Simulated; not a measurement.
**CH₂Mg (triplet): PBE, r2SCAN, PBE0, B3LYP, CAM-B3LYP, wB97X-V, wB97M-V over vertical spin and charge gaps, 6-31G**

Aim: run CH₂Mg (triplet) with these functionals over vertical spin and charge gaps, and hold them against the top wave-function level at the same points.

The runs use an electronic-structure code, Gaussian basis; 6-31G, all electrons in the functionals.

To be run: PBE, r2SCAN, PBE0, B3LYP, CAM-B3LYP, wB97X-V, wB97M-V, at charge 0, triplet; charge 0, singlet; charge 0, quintet; charge 1, doublet; charge 1, quartet (not every functional at every point).

28 further runs of the same task are left out: 10 for a known fault of the program, 9 that didn't finish, 9 set aside as unsound or not needed.

## (1) What is computed

The geometry is a PBE0/def2-TZVP stationary point (not a proven minimum).

4 atoms, charge 0, spin multiplicity 3.

Atoms are counted from 1 here; the program's logs count them from 0.

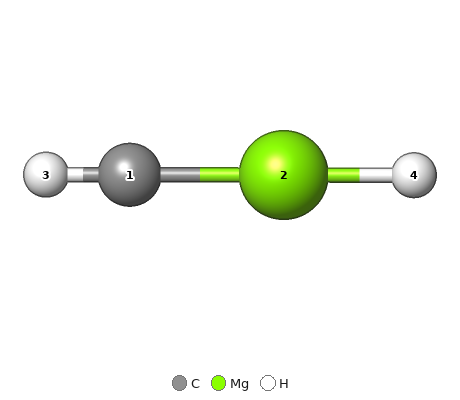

The geometry (carbon grey, magnesium green, hydrogen white); atoms are numbered from 1 in the order of the file.

No dispersion term is added; wB97X-V, wB97M-V hold VV10 nonlocal correlation. B3LYP takes the VWN-RPA correlation.

The geometry shown and the zero of energy belong to the point charge 0, triplet. The yardstick, FCI, and other wave-function levels (R restricted, U unrestricted, valence and pair active spaces) come from earlier runs.

## (2) PBE, charge 0, triplet

in.yaml

```yaml
crystal:
  periodic: [false, false, false]
  atoms:
    - {symbol: C, position_ang: [0.000000, 0.000000, 1.155397]}
    - {symbol: Mg, position_ang: [0.000000, 0.000000, -0.851568]}
    - {symbol: H, position_ang: [0.000000, 0.000000, 2.244181]}
    - {symbol: H, position_ang: [0.000000, 0.000000, -2.548010]}
basis:
  gaussian: {orbitals: 6-31G}
magnetization: {spin_polarized: true, initial_magnetization: 2}
hamiltonian: {xc: {name: PBE}}
output: {orbitals: {seedname: orbitals}}
```

Started as:

```sh
$ dft run in.yaml --threads 1 --pin off --events-out ev --progress --plain --max-ram 2393MiB
```

Standard output, cut to the lines that bear on the results:

```text
Functional definition: PBE
  name "PBE"
  cite "Perdew, Burke & Ernzerhof, Phys. Rev. Lett. 77, 3865 (1996) doi:10.1103/PhysRevLett.77.3865"
  parent pbe
[...]
323 factors; integrals over basis functions are off by at most 2.6e-4 eV
[...]
mean field -6504.02249333 eV, -239.0184180453 hartree, gradient 1.2e-5 eV, S^2 2.006961; 0 other end points of the search recorded, 0 dependent functions left out
reference -6504.02254129 eV, -239.0184198077 hartree; 11, 9 occupied and 15, 17 virtual orbitals, 323 factors
Total energy: -6504.02254129 eV, -239.0184198077 hartree
```

It took 2.2 s on 1 thread of Intel Xeon at 2.50GHz, shared host.

From the report: ⟨S²⟩ of the determinant 2.007 (pure triplet: 2.00).

## (3) PBE, charge 0, singlet

in.yaml, as its differences from that of step 2:

```diff
@@ -9,3 +9,3 @@
   gaussian: {orbitals: 6-31G}
-magnetization: {spin_polarized: true, initial_magnetization: 2}
+magnetization: {spin_polarized: true, initial_magnetization: 0}
 hamiltonian: {xc: {name: PBE}}
```

The command is unchanged.

Standard output, cut to the lines that bear on the results:

```text
Functional definition: PBE
  name "PBE"
  cite "Perdew, Burke & Ernzerhof, Phys. Rev. Lett. 77, 3865 (1996) doi:10.1103/PhysRevLett.77.3865"
  parent pbe
[...]
323 factors; integrals over basis functions are off by at most 2.6e-4 eV
[...]
mean field -6503.55494536 eV, -239.0012359740 hartree, gradient 3.7e-5 eV, S^2 1.000000; 8 other end points of the search recorded, 0 dependent functions left out
reference -6503.55499049 eV, -239.0012376325 hartree; 10, 10 occupied and 16, 16 virtual orbitals, 323 factors
Total energy: -6503.55499049 eV, -239.0012376325 hartree
```

It took 14 s on 1 thread of Intel Xeon at 2.50GHz, shared host.

From the report: ⟨S²⟩ of the determinant 1.000 (pure singlet: 0.00). The determinant is far from a pure spin state, so its energy mixes those of several spin states (harmless only where they are near-degenerate, as at dissociation).

From charge 0, triplet: +10.8 kcal/mol.

## (4) PBE, charge 0, quintet

in.yaml, as its differences from that of step 3:

```diff
@@ -9,3 +9,3 @@
   gaussian: {orbitals: 6-31G}
-magnetization: {spin_polarized: true, initial_magnetization: 0}
+magnetization: {spin_polarized: true, initial_magnetization: 4}
 hamiltonian: {xc: {name: PBE}}
```

Same command.

Standard output, cut to the lines that bear on the results:

```text
Functional definition: PBE
  name "PBE"
  cite "Perdew, Burke & Ernzerhof, Phys. Rev. Lett. 77, 3865 (1996) doi:10.1103/PhysRevLett.77.3865"
  parent pbe
[...]
323 factors; integrals over basis functions are off by at most 2.6e-4 eV
[...]
mean field -6498.97977833 eV, -238.8331016869 hartree, gradient 2.8e-5 eV, S^2 6.003745; 5 other end points of the search recorded, 0 dependent functions left out
reference -6498.97982568 eV, -238.8331034270 hartree; 12, 8 occupied and 14, 18 virtual orbitals, 323 factors
Total energy: -6498.97982568 eV, -238.8331034270 hartree
```

Wall time 4.3 s (1 thread of Intel Xeon at 2.50GHz, shared host).

From the report: ⟨S²⟩ of the determinant 6.004 (pure quintet: 6.00).

From charge 0, triplet: +116.3 kcal/mol.

## (5) PBE, charge 1, doublet

in.yaml, as its differences from that of step 4:

```diff
@@ -9,3 +9,4 @@
   gaussian: {orbitals: 6-31G}
-magnetization: {spin_polarized: true, initial_magnetization: 4}
+total_charge: 1
+magnetization: {spin_polarized: true, initial_magnetization: 1}
 hamiltonian: {xc: {name: PBE}}
```

Same command.

Standard output, cut to the lines that bear on the results:

```text
Functional definition: PBE
  name "PBE"
  cite "Perdew, Burke & Ernzerhof, Phys. Rev. Lett. 77, 3865 (1996) doi:10.1103/PhysRevLett.77.3865"
  parent pbe
[...]
323 factors; integrals over basis functions are off by at most 2.6e-4 eV
[...]
mean field -6495.06475311 eV, -238.6892271638 hartree, gradient 7.8e-5 eV, S^2 1.061836; 15 other end points of the search recorded, 0 dependent functions left out
reference -6495.06479755 eV, -238.6892287970 hartree; 10, 9 occupied and 16, 17 virtual orbitals, 323 factors
Total energy: -6495.06479755 eV, -238.6892287970 hartree
```

It took 15 s on 1 thread of Intel Xeon at 2.50GHz, shared host.

From the report: ⟨S²⟩ of the determinant 1.062 (pure doublet: 0.75).

From charge 0, triplet: +206.6 kcal/mol.

## (6) PBE, charge 1, quartet

in.yaml, as its differences from that of step 5:

```diff
@@ -10,3 +10,3 @@
 total_charge: 1
-magnetization: {spin_polarized: true, initial_magnetization: 1}
+magnetization: {spin_polarized: true, initial_magnetization: 3}
 hamiltonian: {xc: {name: PBE}}
```

Launched as before.

Standard output, cut to the lines that bear on the results:

```text
Functional definition: PBE
  name "PBE"
  cite "Perdew, Burke & Ernzerhof, Phys. Rev. Lett. 77, 3865 (1996) doi:10.1103/PhysRevLett.77.3865"
  parent pbe
[...]
323 factors; integrals over basis functions are off by at most 2.6e-4 eV
[...]
mean field -6494.05389935 eV, -238.6520789732 hartree, gradient 6.1e-6 eV, S^2 3.767544; 1 other end points of the search recorded, 0 dependent functions left out
reference -6494.05395301 eV, -238.6520809454 hartree; 11, 8 occupied and 15, 18 virtual orbitals, 323 factors
Total energy: -6494.05395301 eV, -238.6520809454 hartree
```

Wall time 3.4 s (1 thread of Intel Xeon at 2.50GHz, shared host).

From the report: ⟨S²⟩ of the determinant 3.768 (pure quartet: 3.75).

From charge 0, triplet: +229.9 kcal/mol.

## (7) r2SCAN, charge 0, triplet

in.yaml, as its differences from that of step 6:

```diff
@@ -9,5 +9,4 @@
   gaussian: {orbitals: 6-31G}
-total_charge: 1
-magnetization: {spin_polarized: true, initial_magnetization: 3}
-hamiltonian: {xc: {name: PBE}}
-output: {orbitals: {seedname: orbitals}}
+magnetization: {spin_polarized: true, initial_magnetization: 2}
+hamiltonian: {xc: {name: r2SCAN}}
+output: {forces: true}
```

Same command.

Standard output:

```text
Functional definition: r2SCAN
  name "r2SCAN"
  cite "Furness, Kaplan, Ning, Perdew & Sun, J. Phys. Chem. Lett. 11, 8208 (2020) doi:10.1021/acs.jpclett.0c02405"
  cite "Furness, Kaplan, Ning, Perdew & Sun, J. Phys. Chem. Lett. 11, 9248 (2020) doi:10.1021/acs.jpclett.0c03077"
  parent r2scan
  parameter k0 = 0.174
  parameter k1 = 0.065
  parameter a1 = 4.9479
  exchange = r2scan_x(k0 = k0, k1 = k1, a1 = a1)
  correlation = r2scan_c
323 factors; integrals over basis functions are off by at most 2.6e-4 eV
mean field evaluation 1: about -6505.2763 eV, gradient 1.9e1 eV
mean field evaluation 2: about -6502.7278 eV, gradient 2.6e1 eV
mean field evaluation 4: about -6507.7489 eV, gradient 8.0e-1 eV
mean field evaluation 8: about -6507.7543 eV, gradient 1.1e-2 eV
mean field evaluation 16: about -6507.7543 eV, gradient 2.2e-5 eV
mean field -6507.75431134 eV, -239.1555598276 hartree, gradient 2.2e-5 eV, S^2 2.013380; 0 other end points of the search recorded, 0 dependent functions left out
the calculation of the forces begins
reference -6507.75433365 eV, -239.1555606472 hartree; 11, 9 occupied and 15, 17 virtual orbitals, 323 factors
Total energy: -6507.75433365 eV, -239.1555606472 hartree
Atom 0 at     0.000000     0.000000     1.155397 Å, force     0.000000    -0.000000    -0.024764 eV/Å
Atom 1 at     0.000000     0.000000    -0.851568 Å, force    -0.000000    -0.000000     0.083095 eV/Å
Atom 2 at     0.000000     0.000000     2.244181 Å, force    -0.000000     0.000000     0.137612 eV/Å
Atom 3 at     0.000000     0.000000    -2.548010 Å, force     0.000000     0.000000    -0.195944 eV/Å
Dipole moment:     0.000000     0.000000     0.118006 e Å
```

Run time: 7.5 s. Hardware: 1 thread of Intel Xeon at 2.50GHz, shared host.

From the report: ⟨S²⟩ of the determinant 2.013 (pure triplet: 2.00).

## (8) r2SCAN, charge 0, singlet

in.yaml, as its differences from that of step 7:

```diff
@@ -9,4 +9,3 @@
   gaussian: {orbitals: 6-31G}
-magnetization: {spin_polarized: true, initial_magnetization: 2}
+magnetization: {spin_polarized: true, initial_magnetization: 0}
 hamiltonian: {xc: {name: r2SCAN}}
-output: {forces: true}
```

Launched as before.

Standard output, cut to the lines that bear on the results:

```text
Functional definition: r2SCAN
  name "r2SCAN"
  cite "Furness, Kaplan, Ning, Perdew & Sun, J. Phys. Chem. Lett. 11, 8208 (2020) doi:10.1021/acs.jpclett.0c02405"
  cite "Furness, Kaplan, Ning, Perdew & Sun, J. Phys. Chem. Lett. 11, 9248 (2020) doi:10.1021/acs.jpclett.0c03077"
  parent r2scan
[...]
323 factors; integrals over basis functions are off by at most 2.6e-4 eV
[...]
mean field -6507.27921863 eV, -239.1381004924 hartree, gradient 2.3e-5 eV, S^2 1.000000; 6 other end points of the search recorded, 0 dependent functions left out
reference -6507.27924110 eV, -239.1381013180 hartree; 10, 10 occupied and 16, 16 virtual orbitals, 323 factors
Total energy: -6507.27924110 eV, -239.1381013180 hartree
```

It took 16 s on 1 thread of Intel Xeon at 2.50GHz, shared host.

From the report: ⟨S²⟩ of the determinant 1.000 (pure singlet: 0.00). The determinant is far from a pure spin state, so its energy mixes those of several spin states (harmless only where they are near-degenerate, as at dissociation).

From charge 0, triplet: +11.0 kcal/mol.

## (9) r2SCAN, charge 0, quintet

in.yaml, as its differences from that of step 8:

```diff
@@ -9,3 +9,3 @@
   gaussian: {orbitals: 6-31G}
-magnetization: {spin_polarized: true, initial_magnetization: 0}
+magnetization: {spin_polarized: true, initial_magnetization: 4}
 hamiltonian: {xc: {name: r2SCAN}}
```

Same command.

Standard output, cut to the lines that bear on the results:

```text
Functional definition: r2SCAN
  name "r2SCAN"
  cite "Furness, Kaplan, Ning, Perdew & Sun, J. Phys. Chem. Lett. 11, 8208 (2020) doi:10.1021/acs.jpclett.0c02405"
  cite "Furness, Kaplan, Ning, Perdew & Sun, J. Phys. Chem. Lett. 11, 9248 (2020) doi:10.1021/acs.jpclett.0c03077"
  parent r2scan
[...]
323 factors; integrals over basis functions are off by at most 2.6e-4 eV
[...]
mean field -6502.58423838 eV, -238.9655631505 hartree, gradient 5.5e-5 eV, S^2 6.008210; 6 other end points of the search recorded, 0 dependent functions left out
reference -6502.58425846 eV, -238.9655638884 hartree; 12, 8 occupied and 14, 18 virtual orbitals, 323 factors
Total energy: -6502.58425846 eV, -238.9655638884 hartree
```

It took 8 s on 1 thread of Intel Xeon at 2.50GHz, shared host.

From the report: ⟨S²⟩ of the determinant 6.008 (pure quintet: 6.00).

From charge 0, triplet: +119.2 kcal/mol.

## (10) r2SCAN, charge 1, doublet

in.yaml, as its differences from that of step 9:

```diff
@@ -9,3 +9,5 @@
   gaussian: {orbitals: 6-31G}
-magnetization: {spin_polarized: true, initial_magnetization: 4}
+total_charge: 1
+magnetization: {spin_polarized: true, initial_magnetization: 1}
 hamiltonian: {xc: {name: r2SCAN}}
+output: {forces: true}
```

Same command.

Standard output:

```text
Functional definition: r2SCAN
  name "r2SCAN"
  cite "Furness, Kaplan, Ning, Perdew & Sun, J. Phys. Chem. Lett. 11, 8208 (2020) doi:10.1021/acs.jpclett.0c02405"
  cite "Furness, Kaplan, Ning, Perdew & Sun, J. Phys. Chem. Lett. 11, 9248 (2020) doi:10.1021/acs.jpclett.0c03077"
  parent r2scan
  parameter k0 = 0.174
  parameter k1 = 0.065
  parameter a1 = 4.9479
  exchange = r2scan_x(k0 = k0, k1 = k1, a1 = a1)
  correlation = r2scan_c
323 factors; integrals over basis functions are off by at most 2.6e-4 eV
mean field evaluation 1: about -6458.8177 eV, gradient 5.5e1 eV
mean field evaluation 2: about -6309.0802 eV, gradient 5.6e1 eV
mean field evaluation 4: about -6494.5417 eV, gradient 1.7e1 eV
mean field evaluation 8: about -6495.0557 eV, gradient 1.5e1 eV
mean field evaluation 16: about -6498.5914 eV, gradient 2.2e-1 eV
mean field evaluation 32: about -6492.3771 eV, gradient 1.6e-3 eV
mean field evaluation 64: about -6497.2248 eV, gradient 3.7e0 eV
mean field evaluation 96: about -6490.8790 eV, gradient 1.0e1 eV
mean field evaluation 128: about -6497.2698 eV, gradient 1.8e0 eV
mean field -6498.59376276 eV, -238.8189158763 hartree, gradient 1.3e-5 eV, S^2 1.059777; 15 other end points of the search recorded, 0 dependent functions left out
the calculation of the forces begins
reference -6498.59377827 eV, -238.8189164462 hartree; 10, 9 occupied and 16, 17 virtual orbitals, 323 factors
WARN: the results are in doubt because the forces break the atoms' symmetry
Total energy: -6498.59377827 eV, -238.8189164462 hartree
Atom 0 at     0.000000     0.000000     1.155397 Å, force     0.430632     0.000000     1.381650 eV/Å
Atom 1 at     0.000000     0.000000    -0.851568 Å, force    -0.008130    -0.000000    -1.143418 eV/Å
Atom 2 at     0.000000     0.000000     2.244181 Å, force    -0.329914     0.000000     0.267255 eV/Å
Atom 3 at     0.000000     0.000000    -2.548010 Å, force    -0.092587     0.000000    -0.505487 eV/Å
Dipole moment:     0.056748     0.000000     0.324134 e Å
In doubt: the forces break the atoms' symmetry
```

Run time: 24 s. Hardware: 1 thread of Intel Xeon at 2.50GHz, shared host.

From the report: ⟨S²⟩ of the determinant 1.060 (pure doublet: 0.75). The program marks this result as in doubt; its last lines say why.

From charge 0, triplet: +211.2 kcal/mol.

## (11) r2SCAN, charge 1, quartet

in.yaml, as its differences from that of step 10:

```diff
@@ -10,3 +10,3 @@
 total_charge: 1
-magnetization: {spin_polarized: true, initial_magnetization: 1}
+magnetization: {spin_polarized: true, initial_magnetization: 3}
 hamiltonian: {xc: {name: r2SCAN}}
```

The command is unchanged.

Standard output:

```text
Functional definition: r2SCAN
  name "r2SCAN"
  cite "Furness, Kaplan, Ning, Perdew & Sun, J. Phys. Chem. Lett. 11, 8208 (2020) doi:10.1021/acs.jpclett.0c02405"
  cite "Furness, Kaplan, Ning, Perdew & Sun, J. Phys. Chem. Lett. 11, 9248 (2020) doi:10.1021/acs.jpclett.0c03077"
  parent r2scan
  parameter k0 = 0.174
  parameter k1 = 0.065
  parameter a1 = 4.9479
  exchange = r2scan_x(k0 = k0, k1 = k1, a1 = a1)
  correlation = r2scan_c
323 factors; integrals over basis functions are off by at most 2.6e-4 eV
mean field evaluation 1: about -6489.2823 eV, gradient 3.3e1 eV
mean field evaluation 2: about -6442.6263 eV, gradient 5.9e1 eV
mean field evaluation 4: about -6495.5349 eV, gradient 1.3e1 eV
mean field evaluation 8: about -6497.7557 eV, gradient 1.5e-1 eV
mean field evaluation 16: about -6497.7550 eV, gradient 2.5e-4 eV
mean field evaluation 32: about -6495.6520 eV, gradient 1.4e1 eV
mean field -6497.75498093 eV, -238.7880912128 hartree, gradient 1.4e-5 eV, S^2 3.788481; 1 other end points of the search recorded, 0 dependent functions left out
the calculation of the forces begins
reference -6497.75500160 eV, -238.7880919723 hartree; 11, 8 occupied and 15, 18 virtual orbitals, 323 factors
Total energy: -6497.75500160 eV, -238.7880919723 hartree
Atom 0 at     0.000000     0.000000     1.155397 Å, force     0.000000     0.000000     0.122122 eV/Å
Atom 1 at     0.000000     0.000000    -0.851568 Å, force    -0.000000     0.000000     0.992971 eV/Å
Atom 2 at     0.000000     0.000000     2.244181 Å, force    -0.000000    -0.000000     0.266261 eV/Å
Atom 3 at     0.000000     0.000000    -2.548010 Å, force     0.000000    -0.000000    -1.381353 eV/Å
Dipole moment:     0.000000     0.000000    -0.663938 e Å
```

Wall time 6 s (1 thread of Intel Xeon at 2.50GHz, shared host).

From the report: ⟨S²⟩ of the determinant 3.788 (pure quartet: 3.75).

From charge 0, triplet: +230.6 kcal/mol.

## (12) PBE0, charge 0, triplet

in.yaml, as its differences from that of step 11:

```diff
@@ -9,5 +9,4 @@
   gaussian: {orbitals: 6-31G}
-total_charge: 1
-magnetization: {spin_polarized: true, initial_magnetization: 3}
-hamiltonian: {xc: {name: r2SCAN}}
-output: {forces: true}
+magnetization: {spin_polarized: true, initial_magnetization: 2}
+hamiltonian: {xc: {name: PBE0}}
+output: {forces: true, orbitals: {seedname: orbitals}}
```

Same command.

Standard output:

```text
Functional definition: PBE0
  name "PBE0"
  cite "Adamo & Barone, J. Chem. Phys. 110, 6158 (1999) doi:10.1063/1.478522"
  cite "Perdew, Burke & Ernzerhof, Phys. Rev. Lett. 77, 3865 (1996) doi:10.1103/PhysRevLett.77.3865"
  parent pbe
  parameter a = 0.25
  parameter kappa = 0.804
  parameter beta = 0.06672455060314922
  exchange = (1 - a)*pbe_x(kappa = kappa, mu = beta*pi^2/3) + a*exact_x
  correlation = pbe_c(beta = beta)
323 factors; integrals over basis functions are off by at most 2.6e-4 eV
mean field evaluation 1: about -6503.0881 eV, gradient 1.6e1 eV
mean field evaluation 2: about -6502.7325 eV, gradient 1.7e1 eV
mean field evaluation 4: about -6504.8131 eV, gradient 3.1e-1 eV
mean field evaluation 8: about -6504.8172 eV, gradient 1.6e-2 eV
mean field evaluation 16: about -6504.8172 eV, gradient 2.9e-5 eV
mean field -6504.81721769 eV, -239.0476236265 hartree, gradient 2.9e-5 eV, S^2 2.008790; 0 other end points of the search recorded, 0 dependent functions left out
the calculation of the forces begins
reference -6504.81725358 eV, -239.0476249454 hartree; 11, 9 occupied and 15, 17 virtual orbitals, 323 factors
Total energy: -6504.81725358 eV, -239.0476249454 hartree
Atom 0 at     0.000000     0.000000     1.155397 Å, force    -0.000000     0.000000    -0.071023 eV/Å
Atom 1 at     0.000000     0.000000    -0.851568 Å, force     0.000000    -0.000000     0.154219 eV/Å
Atom 2 at     0.000000     0.000000     2.244181 Å, force    -0.000000    -0.000000     0.106223 eV/Å
Atom 3 at     0.000000     0.000000    -2.548010 Å, force    -0.000000     0.000000    -0.189419 eV/Å
Dipole moment:     0.000000     0.000000     0.108950 e Å
```

Wall time 5 s (1 thread of Intel Xeon at 2.50GHz, shared host).

From the report: ⟨S²⟩ of the determinant 2.009 (pure triplet: 2.00).

## (13) PBE0, charge 0, singlet

in.yaml, as its differences from that of step 12:

```diff
@@ -9,4 +9,4 @@
   gaussian: {orbitals: 6-31G}
-magnetization: {spin_polarized: true, initial_magnetization: 2}
+magnetization: {spin_polarized: true, initial_magnetization: 0}
 hamiltonian: {xc: {name: PBE0}}
-output: {forces: true, orbitals: {seedname: orbitals}}
+output: {orbitals: {seedname: orbitals}}
```

Same command.

Standard output, cut to the lines that bear on the results:

```text
Functional definition: PBE0
  name "PBE0"
  cite "Adamo & Barone, J. Chem. Phys. 110, 6158 (1999) doi:10.1063/1.478522"
  cite "Perdew, Burke & Ernzerhof, Phys. Rev. Lett. 77, 3865 (1996) doi:10.1103/PhysRevLett.77.3865"
  parent pbe
[...]
323 factors; integrals over basis functions are off by at most 2.6e-4 eV
[...]
mean field -6504.30163181 eV, -239.0286761951 hartree, gradient 6.1e-5 eV, S^2 1.000000; 4 other end points of the search recorded, 0 dependent functions left out
reference -6504.30166602 eV, -239.0286774521 hartree; 10, 10 occupied and 16, 16 virtual orbitals, 323 factors
Total energy: -6504.30166602 eV, -239.0286774521 hartree
```

Run time: 7 s. Hardware: 1 thread of Intel Xeon at 2.50GHz, shared host.

From the report: ⟨S²⟩ of the determinant 1.000 (pure singlet: 0.00). The determinant is far from a pure spin state, so its energy mixes those of several spin states (harmless only where they are near-degenerate, as at dissociation).

From charge 0, triplet: +11.9 kcal/mol.

## (14) PBE0, charge 0, quintet

in.yaml, as its differences from that of step 13:

```diff
@@ -9,3 +9,3 @@
   gaussian: {orbitals: 6-31G}
-magnetization: {spin_polarized: true, initial_magnetization: 0}
+magnetization: {spin_polarized: true, initial_magnetization: 4}
 hamiltonian: {xc: {name: PBE0}}
```

Launched as before.

Standard output, cut to the lines that bear on the results:

```text
Functional definition: PBE0
  name "PBE0"
  cite "Adamo & Barone, J. Chem. Phys. 110, 6158 (1999) doi:10.1063/1.478522"
  cite "Perdew, Burke & Ernzerhof, Phys. Rev. Lett. 77, 3865 (1996) doi:10.1103/PhysRevLett.77.3865"
  parent pbe
[...]
323 factors; integrals over basis functions are off by at most 2.6e-4 eV
[...]
mean field -6499.55262700 eV, -238.8541534873 hartree, gradient 5.3e-5 eV, S^2 6.005461; 3 other end points of the search recorded, 0 dependent functions left out
reference -6499.55266139 eV, -238.8541547512 hartree; 12, 8 occupied and 14, 18 virtual orbitals, 323 factors
Total energy: -6499.55266139 eV, -238.8541547512 hartree
```

Run time: 2 s. Hardware: 1 thread of Intel Xeon at 2.50GHz, shared host.

From the report: ⟨S²⟩ of the determinant 6.005 (pure quintet: 6.00).

From charge 0, triplet: +121.4 kcal/mol.

(Part 1 of 3 ends here.)
